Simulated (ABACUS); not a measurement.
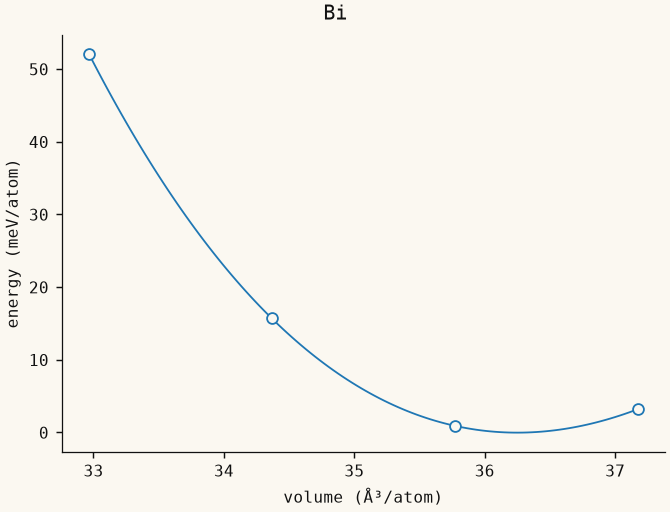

Plotted: energy against volume for Bi, space group R-3m (No. 166).

Structure:
```
CELL_PARAMETERS angstrom
2.26750 1.30914 3.93800
-2.26750 1.30914 3.93800
0.00000 -2.61828 3.93800
ATOMIC_POSITIONS crystal
Bi 0.76600 0.76600 0.76600
Bi 0.23400 0.23400 0.23400
```

Calculation (ABACUS 3.10.1): DFT in plane waves or numerical atomic orbitals with pseudopotentials, spinors without magnetism; energies at scaled volumes of the given cell, shape and fractions fixed, counted from the fit's minimum, third-order Birch-Murnaghan fit. Level: PBE, spin-orbit coupling, no spin polarisation.

```tsv
setting	value
k mesh	4×4×4
occupations	Fermi–Dirac
smearing width	0.05 eV
potentials	PseudoDojo NC FR 0.4 PBE stringent
wave cutoff	1361 eV
density cutoff	5442 eV
program settings	basis DZP
```

From this curve and the settings, what does the calculation give for the pressure at the same points?

The pressure falls from 5.54 GPa at volume 32.97 Å³/atom to −1.10 GPa at 37.17 Å³/atom, and changes sign near 36.3 Å³/atom.

```json
{"volume (Å³/atom)": "32.97", "pressure (GPa)": "5.54"}
{"volume (Å³/atom)": "34.37", "pressure (GPa)": "2.84"}
{"volume (Å³/atom)": "35.77", "pressure (GPa)": "0.64"}
{"volume (Å³/atom)": "37.17", "pressure (GPa)": "-1.10"}
```

Keep in mind: coarse k mesh; home made orbitals; shape and atomic fractions are frozen while scaling, which makes layered, chain and framework solids too stiff.

Cost: 5 timed runs behind this (PBE equation of state with spin-orbit coupling; inputs of 2 atoms) took 13 to 59 s of wall time each (median 15 s), on 4 MPI ranks of Intel Xeon 6975P-C (Granite Rapids). Launch command: `OMP_NUM_THREADS=1 mpirun -np 4 abacus > log`. The hosts were shared with other jobs.
